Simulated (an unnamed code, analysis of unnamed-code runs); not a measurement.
# H2 (N-V-N)- centre in diamond: zero-phonon line against experiment

Subject: H2 (N-V-N)- centre in diamond. Wanted: its zero-phonon line, in one set-up (PBEsol, 216-site cell, PBEsol lattice, 420 eV, k: the zone centre alone). The model is a cell of 216 host atoms with 1 site emptied, N put on another atom's site and N put on another atom's site. The excitation energy is a difference of total energies with one electron moved up within one spin channel. A larger cell tests how far the defect's images disturb the number.

Measured beforehand: Zero-phonon line: 1.25 eV, by optical spectroscopy, quoted from literature (“NV- - N+ pair centre in 1b diamond”, 2018, arxiv:1807.08889). The calculation is set beside it at the end.

Calculated with the unnamed code; plane-wave PAW DFT, PBEsol; relaxation of all atoms of a defect supercell.

**1. Starting point**

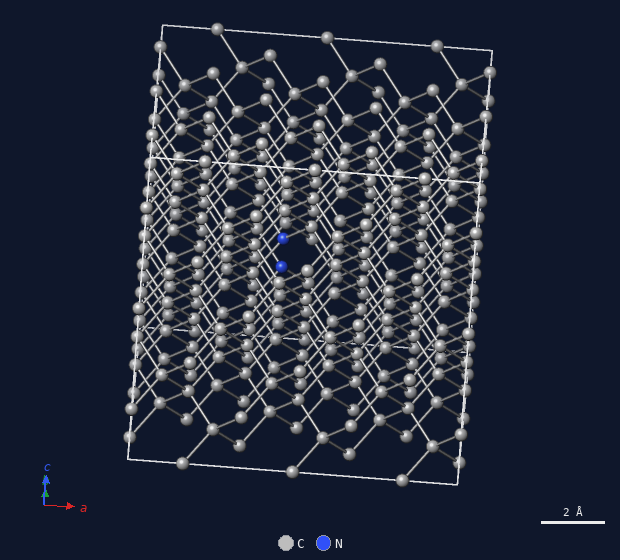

The starting structure, seen slightly off an axis (carbon light grey, nitrogen blue). Some periodic images of atoms are drawn too.

The cell holds 215 atoms: 213 C and 2 N. Cell: a = 10.661 Å, b = 10.661 Å, c = 10.661 Å, α = 90.0°, β = 90.0°, γ = 90.0°. It derives from C (space group Fd-3m). Nearest the centre at fractional (0.500, 0.500, 0.500): N108 at 1.54 Å, N109 at 1.54 Å, C110 at 1.54 Å, C111 at 1.54 Å, C105 at 2.51 Å, C106 at 2.51 Å, C128 at 2.51 Å, C113 at 2.51 Å. The cell carries charge −1.

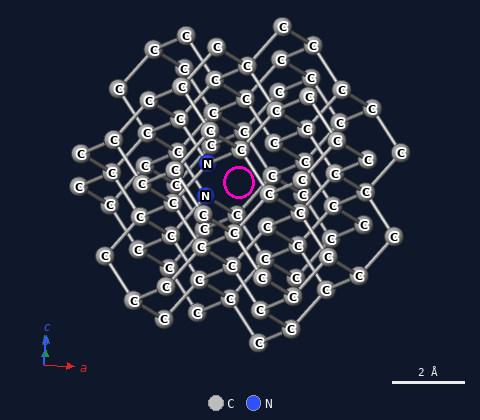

The atoms within 5 Å of the centre. A ring marks the centre wherever it is empty.

The host's primitive cell comes from a first run (plane-wave PAW DFT, PBEsol; relaxation of the host's cell and atoms): vectors of 2.513, 2.513 and 2.513 Å. That is 5.61 Å³ an atom, 1.1 % under the diffraction cell's volume. The supercell is built on it.

**2. Relaxation, charge −1**

Every later number rests on the structure around the defect, so the atoms are relaxed at the host's lattice first.

relax/input.yaml reads:

```yaml
relax:
  f_tol: 0.02
  max_steps: 80
  random_displacement: { amplitude: 0.02, seed: 924 }
crystal:
  lattice:
    - [10.66142552, 0.0, 0.0]
    - [0.0, 10.66142552, 0.0]
    - [0.0, 0.0, 10.66142552]
  atoms:
    - { symbol: C, position: [0.0, 0.0, 0.166666667] }
    - { symbol: C, position: [0.0, 0.166666667, 0.0] }
    - { symbol: C, position: [0.166666667, 0.0, 0.0] }
    - { symbol: C, position: [0.166666667, 0.166666667, 0.166666667] }
    - { symbol: C, position: [0.083333333, 0.083333333, 0.25] }
    - { symbol: C, position: [0.083333333, 0.25, 0.083333333] }
    - { symbol: C, position: [0.25, 0.083333333, 0.083333333] }
    - { symbol: C, position: [0.25, 0.25, 0.25] }
    - { symbol: C, position: [0.0, 0.0, 0.5] }
    - { symbol: C, position: [0.0, 0.166666667, 0.333333333] }
    - { symbol: C, position: [0.166666667, 0.0, 0.333333333] }
    - { symbol: C, position: [0.166666667, 0.166666667, 0.5] }
    - { symbol: C, position: [0.083333333, 0.083333333, 0.583333333] }
    - { symbol: C, position: [0.083333333, 0.25, 0.416666667] }
    - { symbol: C, position: [0.25, 0.083333333, 0.416666667] }
    - { symbol: C, position: [0.25, 0.25, 0.583333333] }
    - { symbol: C, position: [0.0, 0.0, 0.833333333] }
    - { symbol: C, position: [0.0, 0.166666667, 0.666666667] }
    - { symbol: C, position: [0.166666667, 0.0, 0.666666667] }
    - { symbol: C, position: [0.166666667, 0.166666667, 0.833333333] }
    - { symbol: C, position: [0.083333333, 0.083333333, 0.916666667] }
    - { symbol: C, position: [0.083333333, 0.25, 0.75] }
    - { symbol: C, position: [0.25, 0.083333333, 0.75] }
    - { symbol: C, position: [0.25, 0.25, 0.916666667] }
    - { symbol: C, position: [0.0, 0.333333333, 0.166666667] }
    - { symbol: C, position: [0.0, 0.5, 0.0] }
    - { symbol: C, position: [0.166666667, 0.333333333, 0.0] }
    - { symbol: C, position: [0.166666667, 0.5, 0.166666667] }
    - { symbol: C, position: [0.083333333, 0.416666667, 0.25] }
    - { symbol: C, position: [0.083333333, 0.583333333, 0.083333333] }
[... 77 lines left out ...]
    - { symbol: "N", position: [0.416666667, 0.416666667, 0.583333333] }
    - { symbol: "N", position: [0.416666667, 0.583333333, 0.416666667] }
[... 98 lines left out ...]
    - { symbol: C, position: [0.666666667, 0.666666667, 0.833333333] }
    - { symbol: C, position: [0.666666667, 0.833333333, 0.666666667] }
    - { symbol: C, position: [0.833333333, 0.666666667, 0.666666667] }
    - { symbol: C, position: [0.833333333, 0.833333333, 0.833333333] }
    - { symbol: C, position: [0.75, 0.75, 0.916666667] }
    - { symbol: C, position: [0.75, 0.916666667, 0.75] }
    - { symbol: C, position: [0.916666667, 0.75, 0.75] }
    - { symbol: C, position: [0.916666667, 0.916666667, 0.916666667] }
total_charge: -1
basis:
  ecutwfc: 420
  xc_grid: 2
hamiltonian:
  xc: pbesol
kpoints:
  mp_grid: { grid: [1, 1, 1] }
magnetization:
  spin_polarized: true
  initial_magnetization: 1
  spin_locking: { lock_magnetization: hard }
scf:
  occupations: { method: fermi_dirac, width: 0.01 }
  max_iter: 120
output:
  forces: true
checkpoint:
  write: "../relax.run"
  compress: false
  write_wavefunctions: true
  write_every: 100000
```

On the command line:

```bash
$ dft run input.yaml --threads 32 --pin off --max-ram 84787MiB --backend cuda --events-out ev --progress --plain --runs-dir out --max-vram 78GiB
```

Numbers of over 12 decimals in the logs are rounded to 6 here.

Log:

```text
[... repeated set-up lines and file paths are left out, and long positions are rounded to six places ...]
Engine: dft, aarch64-unknown-linux-gnu
Pseudopotentials: kind: paw
Pseudopotential: C, paw, valence charge 4, recommended cutoff 420 eV (normal), C.paw
Pseudopotential: N, paw, valence charge 5, recommended cutoff 420 eV (normal), N.paw
Functional definition: PBEsol
  exchange = pbesol_x
  correlation = pbesol_c
[...]
Crystal: 215 atoms, lattice volume = 1211.842 Å³
Basis set: ecut = 420 eV, 23703 PW (Γ), exchange–correlation on 144×144×144 points (8 copies of the dense FFT grid, shifted against one another)
Bands: 647, of which v1, the nominal top of the filled ones, is band 432 counted from 1 (431 counted from 0)
Symmetry: 1 space group operations
k-points: 1
Non-local potential: C, projectors of the file, l = 0: 2, l = 1: 2, l = 2: 1
Non-local potential: N, projectors of the file, l = 0: 2, l = 1: 2, l = 2: 1
PAW form: soft (Blöchl's): semilocal exchange-correlation on the pseudo side does not see the compensation charge
PAW frozen core: C, regenerated for the run's functional, and the local potential with it (the file was generated under x = pbe(κ = 0.804, μ = 0.219515), c = pbe(β = 0.066725))
PAW frozen core: N, regenerated for the run's functional, and the local potential with it (the file was generated under x = pbe(κ = 0.804, μ = 0.219515), c = pbe(β = 0.066725))
PAW one-centre angular grid: C, 110 points (default); XC on 64 Gauss nodes
PAW one-centre angular grid: N, 110 points (default); XC on 64 Gauss nodes
Initial density: superposition of atomic densities (chi_scale 0.1, normalization cell, long waves kept (reshape's long-wave potential 0.35 eV rms))
Starting moments: Σ|m| = 1 μB on 215 of 215 sites
Initial wavefunctions: pseudopotential atomic-orbital guess
[...]
Functional: x = pbesol(κ = 0.804, μ = 0.123457), c = pbesol(β = 0.046)
SCF iter   1: F=—  HF=-53330.115497 eV  |Δ(HF+E_count)|=         —  Δρ=7.06e-2 (↑7.06e-2 ↓7.03e-2)  dr2=1.72e2  dr2_m=2.50e-1  M=1.000 μB ∫|m|=1.006 μB  Hψ=5260
preconditioner: auto → Resta (q_TF=auto, 2.578 Å⁻¹)  ε∞=4.3  [insulator: Δε(μ)=0.400 eV  Ē_g=17.172 eV  σ=0.010 eV  W_gap=1.00  n_scr=364 (ndim 8)  ℏωp=31.3 eV  f_vac=0.000  D(μ)=0.00/eV (n_scr^D=0)  ε∞_Penn≈4.3]
spin=Collinear: Resta preconditioning applied to the charge; magnetization (m = ρ↑ − ρ↓) channel mixes plain (no charge-response kernel on spin).
SCF iter   2: F=—  HF=-53303.757364 eV  |Δ(HF+E_count)|=    2.64e1  Δρ=5.11e-2 (↑5.11e-2 ↓5.10e-2)  dr2=9.15e1  dr2_m=1.35e-1  M=1.000 μB ∫|m|=1.018 μB  Hψ=2366
[...]
SCF iter   8: F=-53272.077857 eV  HF=-53272.077856 eV  |Δ(HF+E_count)|=   6.64e-5  Δρ=1.03e-5 (↑9.65e-6 ↓1.03e-5)  dr2=2.48e-6  dr2_m=3.22e-8  M=1.000 μB ∫|m|=1.139 μB  Hψ=3029
SCF 1 converged in 8 iterations: F = -53272.077857 eV  dr2 = 2.48e-6
  greatest PAW one-centre occupation: 0.793 electrons in one spin orbital (limit 2), on the N atom at site 107 (counted from 0), in its partial waves of l = 0
relax step   1: F+E_penalty+E_count = -53272.07785704 eV  Δ(F+E_penalty+E_count) = +0.000e0 eV  max|allowed force component| = 2.966e0 eV/Å  Δτ_max = 0.0000 Å  (8 SCF iters, dr2 threshold 1.00e-5 eV, accepted)
[... the SCF cycles and remarks between the steps are left out from here to the last step ...]
relax step   2: F+E_penalty+E_count = -53274.42808560 eV  Δ(F+E_penalty+E_count) = -2.350e0 eV  max|allowed force component| = 1.067e0 eV/Å  Δτ_max = 0.1148 Å  (5 SCF iters, dr2 threshold 1.00e-4 eV, accepted)
relax step   3: F+E_penalty+E_count = -53275.02060441 eV  Δ(F+E_penalty+E_count) = -5.925e-1 eV  max|allowed force component| = 6.487e-1 eV/Å  Δτ_max = 0.0555 Å  (5 SCF iters, dr2 threshold 7.11e-5 eV, accepted)
relax step   4: F+E_penalty+E_count = -53275.04813689 eV  Δ(F+E_penalty+E_count) = -2.753e-2 eV  max|allowed force component| = 3.683e-1 eV/Å  Δτ_max = 0.0358 Å  (4 SCF iters, dr2 threshold 5.44e-5 eV, accepted)
relax step   5: F+E_penalty+E_count = -53275.06135292 eV  Δ(F+E_penalty+E_count) = -1.322e-2 eV  max|allowed force component| = 2.338e-2 eV/Å  Δτ_max = 0.0235 Å  (4 SCF iters, dr2 threshold 4.37e-5 eV, accepted)
relax step   6: F+E_penalty+E_count = -53275.06135370 eV  Δ(F+E_penalty+E_count) = -7.750e-7 eV  max|allowed force component| = 2.336e-2 eV/Å  Δτ_max = 0.0000 Å  (3 SCF iters, accepted)
[...]
SCF iter   1: F=—  HF=-53275.060743 eV  |Δ(HF+E_count)|=         —  Δρ=8.15e-5 (↑8.15e-5 ↓8.02e-5)  dr2=1.65e-4  dr2_m=8.61e-7  M=1.000 μB ∫|m|=1.146 μB  Hψ=2983
[...]
SCF iter   2: F=—  HF=-53275.060729 eV  |Δ(HF+E_count)|=   1.42e-5  Δρ=5.68e-5 (↑5.68e-5 ↓5.58e-5)  dr2=7.52e-5  dr2_m=4.68e-7  M=1.000 μB ∫|m|=1.146 μB  Hψ=1539
SCF iter   3: F=—  HF=-53275.061546 eV  |Δ(HF+E_count)|=   8.18e-4  Δρ=6.24e-6 (↑6.20e-6 ↓6.24e-6)  dr2=1.04e-6  dr2_m=9.60e-9  M=1.000 μB ∫|m|=1.147 μB  Hψ=1735
iter 4 did not close the SCF: its close was put off for a magnetic moment that had not settled (scf_convergence_deferred on its scf_iter line)
SCF iter   4: F=-53275.061546 eV  HF=-53275.061546 eV  |Δ(HF+E_count)|=   2.21e-7  Δρ=1.75e-6 (↑1.68e-6 ↓1.75e-6)  dr2=7.52e-8  dr2_m=1.04e-9  M=1.000 μB ∫|m|=1.147 μB  Hψ=3367
SCF iter   5: F=-53275.061546 eV  HF=-53275.061546 eV  |Δ(HF+E_count)|=   5.73e-9  Δρ=4.31e-7 (↑4.22e-7 ↓4.31e-7)  dr2=6.22e-9  dr2_m=6.42e-11  M=1.000 μB ∫|m|=1.147 μB  Hψ=3039
SCF 7 converged in 5 iterations: F = -53275.061546 eV  dr2 = 6.22e-9
relax step   7: F+E_penalty+E_count = -53275.06154604 eV  Δ(F+E_penalty+E_count) = -1.923e-4 eV  max|allowed force component| = 7.026e-3 eV/Å  Δτ_max = 0.0015 Å  (5 SCF iters, accepted)
[...]
NSCF: frozen V_eff on 1 k-points
the band table was solved once a step of the walk had ended and its energy, with any forces and stress, was formed, with the checks that follow a solve (6384 applications of the Hamiltonian). They found nothing against the state; [...]
SCF converged after 5 iterations
Magnetization: 1.0000 μB (432.0000 up, 431.0000 down)
Absolute magnetization: 1.1468 μB (∫|ρ↑−ρ↓|, with the PAW one-centre terms)
Spin contamination: 0.0045 ħ² per cell (⟨S²⟩ above its minimum at these occupations)
Per-site moments (μB) at R_I (Å): [(7.921032598675958e-6, 0.634576), (7.920946169919158e-6, 0.634576), (1.1678660646060419e-5, 0.634559), [... 6 left out ...]
Free energy (F): -53275.061546 eV
Harris-Foulkes:  -53275.061546 eV  (|F-HF|=1.87e-9)
Internal energy: -53275.061546 eV  (E = F + TS)
E sigma→0 (E₀):  -53275.061546 eV
Fermi energy:    16.179903 (↑ 16.589725, ↓ 15.910269) eV
--- Per-component energies (eV) ---
  E_band       = 3737.293538
  E_kinetic    = 19960.596702
  E_local      = -13397.740523  (includes V_loc(G=0)·N_el)
  E_nonlocal   = 5793.238806
  E_hartree    = 2945.732043
  E_xc         = -10448.792255
  E_vxc        = -13016.240417  (∫ρ·V_xc dr)
  E_paw        = -20559.955529  (= ΣΔE_a)
  E_vpaw       = -1494.027204  (= ΣTr[D̂ρ^β])
  E_aug_tail   = 0.002042  (compensation charges beyond the density's cutoff)
  E_ewald      = -37572.693438
  E_core_change = 4.550605  (= ΣΔE_core)
  E_smearing   = -0.000000  (= −TS)
  E_closure    = 0.000000  (closes the sum)
  E_deformation_potential = -21.680125  (in the stress; not in F)
  Σ components = -53275.061546   (vs F -53275.061546, Δ=0.00e0)
--- Forces (eV/Å), atoms counted from 1 ---
  atom   1  C      0.00019597    -0.00008042     0.00022310
  atom   2  C      0.00030393     0.00008870     0.00000190
  [... 4 atoms left out ...]
  [... 209 more lines of this table ...]
  max |Σ_I F_I| component: 2.81e-5 eV/Å
--- Band table (eV) ---
  k-point 0 ↑: bands = ["-8.3529", "-7.5150", "-7.4545", "-7.3021", "-7.3007", "-7.2466", "-7.1950", "-6.6979", "-6.5780", "-6.2934", [... rest cut ...]
  k-point 0 ↓: bands = ["-8.3503", "-7.5127", "-7.4534", "-7.3008", "-7.2992", "-7.2420", "-7.1894", "-6.6967", "-6.5757", "-6.2929", [... rest cut ...]
--- Relaxed structure (7 steps of the walk, 7 accepted, 0 SCFs on fresh bases) ---
  F+E_penalty+E_count = -53275.06154604 eV   max|allowed force component| = 7.026e-3 eV/Å
  atoms:
    - { symbol: C, position: [-3.2872316293269035e-5, 9.897988752147533e-5, 0.166759] }
    - { symbol: C, position: [-3.378525885943632e-5, 0.166649, 0.000209] }
    [... 4 atoms left out ...]
  [... 209 more lines of this table ...]
```

Run time: 8.9 s. Hardware: 1 × NVIDIA GB200 with 32 threads of Arm Neoverse V2, shared host; peak memory 1.9 GiB; 40 s of CPU time.

Step by step:

| step | energy less that of the first step (eV) | largest force component (eV/Å) |
| --- | --- | --- |
| 1 | 0.0000 | 2.9664 |
| 2 | -2.3502 | 1.0666 |
| 3 | -2.9427 | 0.6487 |
| 4 | -2.9703 | 0.3683 |
| 5 | -2.9835 | 0.0234 |
| 6 | -2.9835 | 0.0234 |
| 7 | -2.9837 | 0.0070 |

The atoms that moved most (Å, from the sites as typed, ahead of the random displacement):

| atom | dx | dy | dz | length |
| --- | --- | --- | --- | --- |
| N109 | -0.081 | 0.080 | -0.080 | 0.140 |
| N108 | -0.081 | -0.080 | 0.080 | 0.140 |
| C110 | 0.076 | -0.033 | -0.033 | 0.089 |
| C111 | 0.076 | 0.033 | 0.033 | 0.089 |
| C138 | 0.017 | -0.033 | -0.033 | 0.049 |
| C107 | 0.017 | 0.033 | 0.033 | 0.049 |
| C106 | 0.006 | 0.044 | 0.008 | 0.045 |
| C105 | 0.006 | 0.008 | 0.044 | 0.045 |

Neighbours of the ideal centre at the end:

| atom | distance (Å) |
| --- | --- |
| C110 | 1.621 |
| C111 | 1.622 |
| N109 | 1.678 |
| N108 | 1.679 |
| C107 | 2.467 |
| C138 | 2.467 |
| C200 | 2.501 |
| C177 | 2.501 |
| C185 | 2.502 |
| C176 | 2.502 |
| C106 | 2.503 |
| C128 | 2.503 |
| C105 | 2.503 |
| C113 | 2.504 |
| C130 | 2.504 |
| C114 | 2.506 |

Read from the output:

| Quantity | Value |
| --- | --- |
| free energy | -53275.0615 eV |
| total moment | 1 μB |
| integral of the absolute spin density | 1.147 μB |
| spin contamination | 0.004461 |

The relaxation ends 14 meV an atom lower than the displaced start, with a largest force component of 0.0070 eV/Å.

(Part 1 of 3 ends here.)

[Logs are printed without paths, hosts, clocks, repeated set-up lines and the standing remarks that a program may print on its own settings, such as how far it seeks lower states.]

[Hosts, paths, dates, database ids (printed as entryN), source tags and the programs' standing remarks are cut or masked in the printed files.]

[For some hosts the program warned that the k-mesh of the response run may be too coarse for force constants and the static dielectric constant; such warnings are not shown here.]
